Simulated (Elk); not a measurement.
## Electronic structure of magnetic CrCuO2

How do the spin channels of CrCuO2 fill?

Method: PBE with U = 3.50 eV on Cr d and U = 6.00 eV on Cu d; all-electron APW+lo, Dirac cores, scalar-relativistic bands, in Elk 11.2.3 (patched build).

**1. Set-up**

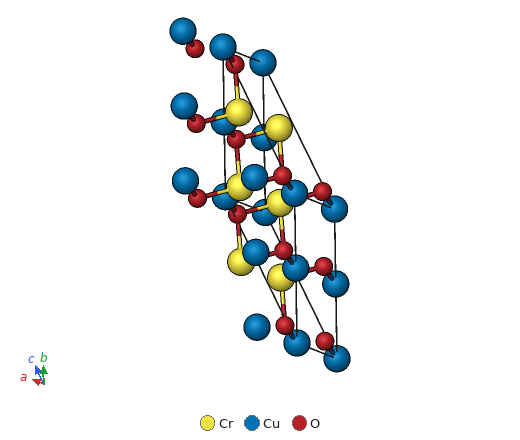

The cell as given, slightly off an axis (chromium yellow, copper blue, oxygen red). 2×1×1 cells are drawn. Bonds to atoms that aren't drawn are left out. Some periodic images of atoms are drawn too.

**2. Ground-state run**

Bands and densities of states are read from a converged potential, so the magnetic state comes first.

This is the lowest of the starts that converged (antiferro q=(0,1/2,1/2) +-+-). Its cell is doubled, so bands are folded, the special points are those of the doubled cell and densities of states count per doubled cell.

Moments are seeded by fields in the spheres (the last three columns under atoms), set against the wanted direction and reduced each loop.

The input, elk.in:

```
tasks
  0

xctype
  20

rgkmax
  7.0

nempty
  8

swidth
  0.003675

reducebf
  0.6

epsengy
  1e-05

maxscl
  100

lmaxi
  3

spinpol
  .true.

sppath
  './'

avec
  2.80945582948 1.62204007942 10.77143891037
  -5.61891165896 3.24408015884 21.54287782073
  -2.80945582948 -1.62204007942 21.54287782073

atoms
  3
  'Cr.in'
  2
  0.5000000000 0.0000000000 0.5000000000   0.000000 0.000000 -0.300000
  0.5000000000 0.5000000000 0.5000000000   0.000000 0.000000 0.300000
  'Cu.in'
  2
  0.0000000000 0.0000000000 0.0000000000   0.000000 0.000000 -0.100000
  0.0000000000 0.5000000000 0.0000000000   0.000000 0.000000 0.100000
  'O.in'
  4
  0.1079200000 0.0000000000 0.1079200000   0.000000 0.000000 0.000000
  0.1079200000 0.5000000000 0.1079200000   0.000000 0.000000 0.000000
  0.8920800000 0.0000000000 0.8920800000   0.000000 0.000000 0.000000
  0.8920800000 0.5000000000 0.8920800000   0.000000 0.000000 0.000000

ngridk
  10 5 10

dft+u
  1 1
  1 2 0.128623 0.000000
  2 2 0.220496 0.000000
```

The run is started by

```sh
$ OMP_NUM_THREADS=16 elk
```

Numbers of over 12 decimals in the logs are rounded to 6 here.

The log of the run:

```text
Warning(init1): few empty states an atom for a second variation :    8.000000000
 they are its basis, with spin, DFT+U, afieldc (12 by default), in Hartree-Fock and RDMFT; 30 and more for pressures
Warning(linengy): could not find 2 linearisation energies in s.c. loop 7
Warning(gndstate): core states of species 2 leak from the muffin-tin :   0.1839300486E-02
Warning(gndstate): forces or DFT+U at lmaxo under 8 : 6
  [figures from our tests cut]: type lmaxo 8 and lmaxapw 10

--- INFO.OUT ---
┌─────────────────────────┐
│ Elk code version 11.2.3 │
└─────────────────────────┘

All units are atomic (Hartree, Bohr, etc.)

┌─────────────────────────────────────────────────┐
│ Ground-state run starting from atomic densities │
└─────────────────────────────────────────────────┘

Lattice vectors :
   2.809455829       1.622040079       10.77143891
  -5.618911659       3.244080159       21.54287782
  -2.809455829      -1.622040079       21.54287782

Species : 1 (Cr)
 parameters loaded from : Cr.in
 name : chromium
 nuclear charge    :   -24.00000000
 electronic charge :    24.00000000
 atomic mass :    94783.09202
 muffin-tin radius :    2.298095220
 number of radial points in muffin-tin :    993
 inner part over the whole radius :   0.9985375307E-02
 number on inner part of muffin-tin    :    699
 approximate nuclear radius :   0.6987106690E-04
 number of mesh points to nuclear radius :    329
 atomic positions (lattice), magnetic fields (Cartesian) :
  1 :   0.00000000  0.00000000  0.00000000    0.00000000  0.00000000 -0.30000000
  2 :   0.00000000  0.50000000  0.00000000    0.00000000  0.00000000  0.30000000

Species : 2 (Cu)
 parameters loaded from : Cu.in
 name : copper
 nuclear charge    :   -29.00000000
 electronic charge :    29.00000000
 atomic mass :    115837.2717
 muffin-tin radius :    1.964206321
 number of radial points in muffin-tin :    993
 inner part over the whole radius :   0.9859102991E-02
 number on inner part of muffin-tin    :    697
 approximate nuclear radius :   0.7406004541E-04
 number of mesh points to nuclear radius :    340
 atomic positions (lattice), magnetic fields (Cartesian) :
  1 :   0.50000000  0.00000000  0.50000000    0.00000000  0.00000000 -0.10000000
  2 :   0.50000000  0.50000000  0.50000000    0.00000000  0.00000000  0.10000000

Species : 3 (O)
 parameters loaded from : O.in
 name : oxygen
 nuclear charge    :   -8.000000000
 electronic charge :    8.000000000
 atomic mass :    29165.12205
 muffin-tin radius :    1.410604112
 number of radial points in muffin-tin :    593
 inner part over the whole radius :   0.9985038113E-02
 number on inner part of muffin-tin    :    405
 approximate nuclear radius :   0.5115538663E-04
 number of mesh points to nuclear radius :    176
 atomic positions (lattice), magnetic fields (Cartesian) :
  1 :  -0.39208000  0.00000000 -0.39208000    0.00000000  0.00000000  0.00000000
  2 :  -0.39208000  0.50000000 -0.39208000    0.00000000  0.00000000  0.00000000
  3 :   0.39208000  0.00000000  0.39208000    0.00000000  0.00000000  0.00000000
  4 :   0.39208000  0.50000000  0.39208000    0.00000000  0.00000000  0.00000000

Total number of atoms per unit cell :    8
Total muffin-tin volume :    212.1920865
 ratio of muffin-tin to unit cell volume :   0.3602387482

Spin treatment :
 spin-polarised
 global magnetic field (Cartesian) :    0.000000000       0.000000000       0.000000000
 collinear magnetisation in z-direction

Number of Bravais lattice symmetries :    4
Number of crystal symmetries         :    8
Crystal has inversion symmetry
Real symmetric eigensolver will be used

k-point grid :     10     5    10
k-point offset :    0.000000000       0.000000000       0.000000000
k-point set is reduced with full crystal symmetry group
Total number of k-points :      156

Muffin-tin radius times maximum |G+k| :    7.000000000
 using average radius
Maximum |G+k| for APW functions       :    3.952842719
Maximum (1/2)|G+k|²                   :    7.812482782
Maximum |G| for potential and density :    12.00000000
Constant for pseudocharge density :    7
 order of it for each species :   14  14  14
 order of it for pair densities of each species (exact exchange by exxq0 0: 14) :   14  12   5
Radial integration step length :    1

G-vector grid sizes :     45    90    84
Number of G-vectors :    17195

Maximum angular momentum used for
 APW functions            :    8
 outer part of muffin-tin :    6
 inner part of muffin-tin :    3

Number of empty states         :     64
Total number of valence states :    216
Total number of core states    :     52

Third-order local-orbitals added for an l without core states : T
Total number of local-orbitals :    122

Exchange-correlation functional :     20     0     0
 Perdew-Burke-Ernzerhof, Phys. Rev. Lett. 77, 3865 (1996)
 gradient requirement :    1
 generalised gradient approximation (GGA)

DFT+U calculation
 fully localised limit (FLL)
 see Phys. Rev. B 52, R5467 (1995)
 species : 1 (Cr), l = 2, U =   0.12862300, J =   0.00000000
 species : 2 (Cu), l = 2, U =   0.22049600, J =   0.00000000

Smearing type :    3
 Fermi-Dirac
Smearing width :   0.3675000000E-02
Effective electronic temperature (K) :    1160.473216

Mixing type :    3
 Broyden mixing, J. Phys. A: Math. Gen. 17, L317 (1984)

Kohn-Sham potential initialised from atomic data

┌──────────────────────────────┐
│ Self-consistent loop started │
└──────────────────────────────┘

┌─────────────────┐
│ Loop number : 1 │
└─────────────────┘

Energies :
 Fermi                       :     0.252500
 sum of occupied eigenvalues :     -3277.8502219811
 electron kinetic            :      5759.9939189433
 core electron kinetic       :      5156.9712660409
 Coulomb                     :     -11207.606369382
 Coulomb potential           :     -8750.4069126509
 nuclear-nuclear             :     -928.05299034108
 electron-nuclear            :     -11834.878182988
 Hartree                     :      1555.3248039480
 Madelung                    :     -6832.4029130561
 xc potential                :     -287.03683166180
 xc effective B-field        :    -0.354795
 external B-field            :      0.000000
 exchange                    :     -258.60713545781
 correlation                 :     -5.982212
 DFT+U                       :      1.589159
 electron entropic           :    -0.74291558379953E-02
 total energy                :     -5710.6200678311
 (external B-field energy excluded from total)

Density of states at Fermi energy :    156.2666250
 (states/Hartree/unit cell)

Estimated indirect band gap :   0.2918903028E-03
 from k-point 72 to k-point 25
Estimated direct band gap   :   0.3094255778E-02
 at k-point 129

Charges :
 core                        :    52.00000000
 valence                     :    86.00000000
 interstitial                :    13.01877302
 muffin-tins (core leakage)
  species : 1 (Cr)
   atom 1                    :    22.19069239     ( -0.2209542611E-06)
   atom 2                    :    22.19069239     ( -0.2209542611E-06)
  species : 2 (Cu)
   atom 1                    :    25.87093075     (  0.1915020478E-02)
   atom 2                    :    25.87093075     (  0.1915020478E-02)
  species : 3 (O)
   atom 1                    :    7.214495177     (  0.8253720103E-06)
   atom 2                    :    7.214495177     (  0.8253720103E-06)
   atom 3                    :    7.214495177     (  0.8253720103E-06)
   atom 4                    :    7.214495177     (  0.8253720103E-06)
 total in muffin-tins        :    124.9812270
 total calculated charge     :    137.9853302
 total charge                :    138.0000000
 error                       :   0.1466976694E-01

Moments :
 interstitial                :  -0.2663436924E-16
 muffin-tins
  species : 1 (Cr)
   atom 1                    :    2.265326830
   atom 2                    :   -2.265326830
  species : 2 (Cu)
   atom 1                    :    1.555098155
   atom 2                    :   -1.555098155
  species : 3 (O)
   atom 1                    :   0.1431118596E-01
   atom 2                    :  -0.1431118596E-01
   atom 3                    :   0.1431118596E-01
   atom 4                    :  -0.1431118596E-01
 total in muffin-tins        :   0.6696032617E-15
 total moment                :   0.6429688925E-15

[... earlier loops left out ...]

┌──────────────────┐
│ Loop number : 36 │
└──────────────────┘

Energies :
 Fermi                       :     0.265648
 sum of occupied eigenvalues :     -3269.7634966912
 electron kinetic            :      5792.3225478064
 core electron kinetic       :      5155.8823942070
 Coulomb                     :     -11239.701084360
 Coulomb potential           :     -8715.2496227521
 nuclear-nuclear             :     -928.05299034108
 electron-nuclear            :     -11934.406588542
 Hartree                     :      1622.7584945228
 Madelung                    :     -6882.0762729838
 xc potential                :     -346.45950800471
 xc effective B-field        :    -0.376914
 external B-field            :      0.000000
 exchange                    :     -261.34682245651
 correlation                 :     -6.024014
 DFT+U                       :      2.140567
 electron entropic           :    -0.25757697985107E-06
 total energy                :     -5712.6088060429
 (external B-field energy excluded from total)

Density of states at Fermi energy :   0.1391446657E-02
 (states/Hartree/unit cell)

Estimated indirect band gap :   0.8272314830E-01
 from k-point 144 to k-point 3
Estimated direct band gap   :   0.9386974027E-01
 at k-point 149

Charges :
 core                        :    52.00000000
 valence                     :    86.00000000
 interstitial                :    11.76068198
 muffin-tins (core leakage)
  species : 1 (Cr)
   atom 1                    :    22.61788618     ( -0.2209582544E-06)
   atom 2                    :    22.61788618     ( -0.2209582544E-06)
  species : 2 (Cu)
   atom 1                    :    27.36356088     (  0.1839300486E-02)
   atom 2                    :    27.36356088     (  0.1839300486E-02)
  species : 3 (O)
   atom 1                    :    6.569105974     (  0.8507876861E-06)
   atom 2                    :    6.569105974     (  0.8507876861E-06)
   atom 3                    :    6.569105974     (  0.8507876861E-06)
   atom 4                    :    6.569105974     (  0.8507876861E-06)
 total in muffin-tins        :    126.2393180
 total calculated charge     :    137.9870033
 total charge                :    138.0000000
 error                       :   0.1299667409E-01

Moments :
 interstitial                :   0.1258771690E-16
 muffin-tins
  species : 1 (Cr)
   atom 1                    :    2.828332423
   atom 2                    :   -2.828332423
  species : 2 (Cu)
   atom 1                    :   0.1215239540E-01
   atom 2                    :  -0.1215239540E-01
  species : 3 (O)
   atom 1                    :   0.6834302333E-02
   atom 2                    :  -0.6834302333E-02
   atom 3                    :   0.6834302333E-02
   atom 4                    :  -0.6834302333E-02
 total in muffin-tins        :   0.4336808690E-17
 total moment                :   0.1692452559E-16

┌──────────────────────────────┐
│ Self-consistent loop stopped │
└──────────────────────────────┘

Warning : core states of species 2 leak from the muffin-tin :   0.1839300486E-02

Warning : forces or DFT+U at lmaxo under 8 : 6

Wrote STATE.OUT
```

Elapsed: 29 min, on 16 threads of Arm Neoverse V2, shared host; peak memory 2.4 GiB; 5.8 h of CPU time.

Spin moment in the muffin-tin sphere by atom:

```csv
atom,spin moment in the muffin-tin sphere (μB)
Cr1,2.83
Cr2,-2.83
Cu3,0.01
Cu4,-0.01
O5,0.01
O6,-0.01
O7,0.01
O8,-0.01
```

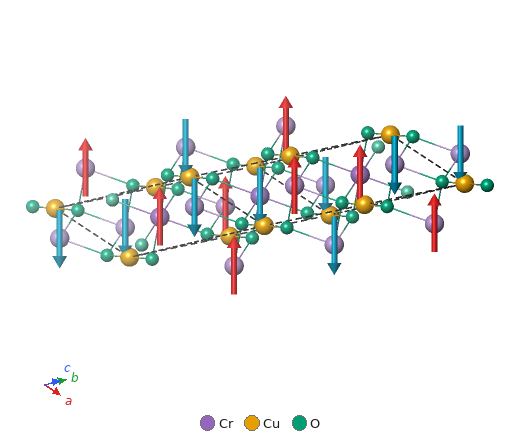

Spin moment in the muffin-tin sphere as arrows, the longest 2.83 μB. Up and down stand for the sign. Arrows give size and sign along the axis of quantisation, drawn up and down the page. The two directions have two colours. Some periodic images of atoms are drawn too.

Numbers from this step:

```yaml
density_of_states_at_the_fermi_level: 5.11e-5 states/eV/cell
moment_between_the_spheres: 0 μB
magnetization: 0 μB
final_state: antiferromagnetic
```

The moments seeded on 2 Cu atoms fell under 0.15 μB.

**3. Bands and density of states**

The potential is kept. Point names follow a standard table for this cell's lattice and can differ from other conventions. The density of states is interpolated from the levels on the mesh (so its value at the Fermi level can differ from the smeared one of the ground-state run), and the bands are solved anew along a path of special points.

elk.in: that of step 2 with these lines changed.

```diff
@@ -1,3 +1,5 @@
 tasks
-  0
+  10
+  20
+  15
 
@@ -42,8 +44,8 @@
   2
-  0.5000000000 0.0000000000 0.5000000000   0.000000 0.000000 -0.300000
-  0.5000000000 0.5000000000 0.5000000000   0.000000 0.000000 0.300000
+  0.5000000000 0.0000000000 0.5000000000   0.000000 0.000000 -0.000300
+  0.5000000000 0.5000000000 0.5000000000   0.000000 0.000000 0.000300
   'Cu.in'
   2
-  0.0000000000 0.0000000000 0.0000000000   0.000000 0.000000 -0.100000
-  0.0000000000 0.5000000000 0.0000000000   0.000000 0.000000 0.100000
+  0.0000000000 0.0000000000 0.0000000000   0.000000 0.000000 -0.000100
+  0.0000000000 0.5000000000 0.0000000000   0.000000 0.000000 0.000100
   'O.in'
@@ -62 +64,15 @@
   2 2 0.220496 0.000000
+
+wplot
+  300 60 1
+  -0.35000 0.25000
+
+plot1d
+  7 84
+  0.00000000 0.00000000 0.00000000
+  0.00000000 -0.50000000 0.00000000
+  0.50000000 0.50000000 1.00000000
+  0.50000000 1.00000000 1.00000000
+  0.00000000 0.00000000 0.00000000
+  0.50000000 0.50000000 0.50000000
+  0.50000000 0.00000000 0.50000000
```

The run is started by

```sh
$ OMP_NUM_THREADS=16 elk
```

The log of the run:

```text
┌─────────────────────────────────┐
│ Elk code version 11.2.3 started │
└─────────────────────────────────┘

Info(readinput): the functional depends on the density's gradient
 muffin-tin radial points multiplied by    2.00000
 (not where nrmtscf is given)

┌───────────────────┐
│ Current task : 10 │
└───────────────────┘
Info(checkmt): changed muffin-tin radius of species 1 (Cr) from   2.4000 to   2.2981
Info(checkmt): changed muffin-tin radius of species 2 (Cu) from   2.4000 to   1.9642
Info(checkmt): changed muffin-tin radius of species 3 (O) from   1.8000 to   1.4106

Info(findsymcrys): atomic basis shift (lattice) :
  0.5000000000       0.000000000      0.5000000000
See GEOMETRY.OUT for new atomic positions

Info(writedos):
 Total density of states written to TDOS.OUT

 Partial density of states written to PDOS_Sss_Aaaaa.OUT
 for all species and atoms

 Spin-quantisation axis :    0.000000000       0.000000000       1.000000000

 Eigenvalues of a random matrix symmetrised with the site
 symmetries in the Yₗₘ basis written to ELMIREP.OUT for all
 species and atoms. Degenerate eigenvalues correspond to
 irreducible representations of each site symmetry group

 Interstitial density of states written to IDOS.OUT

 Fermi energy is at zero in plots

 DOS units are states/Hartree/unit cell

┌───────────────────┐
│ Current task : 20 │
└───────────────────┘

Info(bandstr):
 Band structure plot written to BAND.OUT

 Fermi energy is at zero in plot

 Vertex location lines written to BANDLINES.OUT

┌───────────────────┐
│ Current task : 15 │
└───────────────────┘

Warning(init1): few empty states an atom for a second variation :    8.000000000
 they are its basis, with spin, DFT+U, afieldc (12 by default), in Hartree-Fock and RDMFT; 30 and more for pressures

Info(writelsj):
 muffin-tin L, S and J expectation values written to LSJ.OUT

┌──────────────────┐
│ Elk code stopped │
└──────────────────┘
```

It took 2.4 min on 16 threads; peak memory 3.1 GiB; 16 min of CPU time.

Electronic bands along the path, in eV, zero at the Fermi level; # counts the bands kept:

```csv
point,up #24,up #25,up #26,up #27,down #24,down #25,down #26,down #27
Γ,-2.53,-1.35,1.36,2.16,-2.53,-1.35,1.36,2.16
Z,-1.71,-1.47,1.54,2.19,-1.71,-1.47,1.54,2.19
D,-1.53,-1.29,1.89,2.04,-1.53,-1.29,1.89,2.04
B,-2.20,-1.33,1.81,2.12,-2.20,-1.33,1.81,2.12
Γ,-2.53,-1.35,1.36,2.16,-2.53,-1.35,1.36,2.16
A,-2.23,-1.95,1.49,1.69,-2.23,-1.95,1.49,1.69
E,-1.30,-1.22,1.90,2.27,-1.30,-1.22,1.90,2.27
```

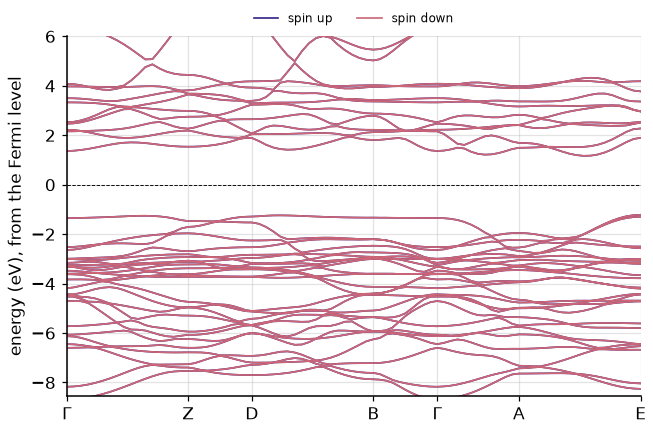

Electronic bands along the path; the two colours are the two spins.

The density of states has structure finer than the step of the table below, so its rows give means over 1 eV, whole bins alone (the curve runs from -9.52 to 6.75 eV). Peaks (eV: height): up = down -3.9: 6.68, -3.1: 11.3, 3.3: 5.74, 4.0: 5.22; Cr1 d up -3.0: 1.65, -2.6: 1.87, -2.3: 1.78, 2.3: 1.87; Cr1 d down 3.3: 3.98, 4.0: 3.41; Cu3 d up -3.9: 2.61, -3.1: 4.10, -1.4: 0.843; Cu3 d down -3.9: 2.33, -3.2: 3.84, -1.4: 0.936.

The density of states by energy, zero at the Fermi level; means over each step; values in states/eV/cell:

```csv
energy (eV),up = down,Cr1 d up,Cr1 d down,Cu3 d up,Cu3 d down,O5 p up,O5 p down
-9,0.00927,9.3e-4,2.0e-4,2.5e-4,3.9e-4,6.5e-4,0.00101
-8,1.68,0.200,0.0346,0.0571,0.0605,0.140,0.172
-7,2.29,0.194,0.0647,0.0887,0.0786,0.229,0.234
-6,3.48,0.351,0.158,0.194,0.170,0.384,0.346
-5,3.93,0.242,0.112,0.316,0.326,0.449,0.404
-4,3.41,0.201,0.0180,1.13,1.11,0.0903,0.0874
-3,7.18,1.30,0.0758,2.15,2.11,0.181,0.182
-2,2.44,0.756,0.0217,0.372,0.420,0.0949,0.135
-1,0.574,0.0424,0.00679,0.170,0.190,0.0142,0.0156
0,0,0,0,0,0,0,0
1,0.432,0.177,0.0301,0.0173,0.0334,0.00511,0.0101
2,2.67,0.954,0.492,0.0920,0.0904,0.0547,0.0880
3,3.49,0.284,2.02,0.0487,0.0508,0.0858,0.0836
4,2.41,0.0450,1.49,0.0314,0.0298,0.105,0.0657
5,0.00864,8.6e-5,0.00121,8.3e-5,9.4e-5,1.8e-4,1.5e-4
6,0.620,0.00622,0.0211,0.0234,0.0250,0.0158,0.0141
```

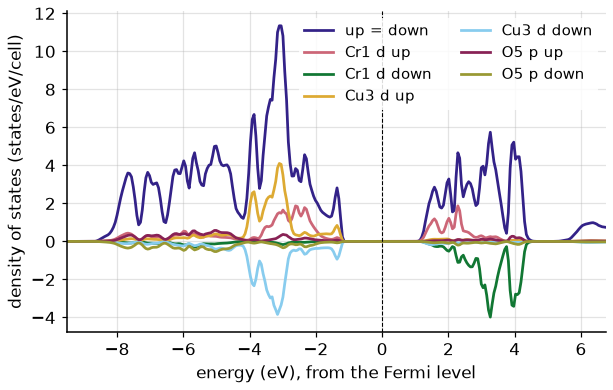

Density of states against energy. Down spins are drawn negative.

**4. Summary of results**

```json
{
  "state": "antiferromagnetic",
  "largest moment": "2.83 μB"
}
```

In words: Right at the Fermi level (the table gives means over its steps) the density of states is 0 states/eV a cell for spin up and 0 for spin down: a gap in both channels. Within the window shown, the centres of the Cr1 d states of the two spins lie 4.3 eV apart, a rough measure of the splitting of the spins, to which the U adds. The state is the lowest of the starts that converged. These are Kohn–Sham levels without spin–orbit coupling. With a GGA and lmaxo under 10 this build's totals carry angular errors that reach some ten meV an atom in oxides, so smaller differences are in doubt. A linearisation energy was not found in some loops, which can move the energies.

[Logs and program files are shortened in this print: banners, set-up blocks, solver, clock and traceback lines can be left out without a mark of their own.]

[Logs are printed without paths, hosts, clocks, repeated set-up lines and the standing remarks that a program may print on its own settings, such as how far it seeks lower states.]

[Hosts, paths, dates, database ids (printed as entryN), source tags and the programs' standing remarks are cut or masked in the printed files.]

[Where a cell is said to come from a database of computed structures, the database is the Materials Project.]
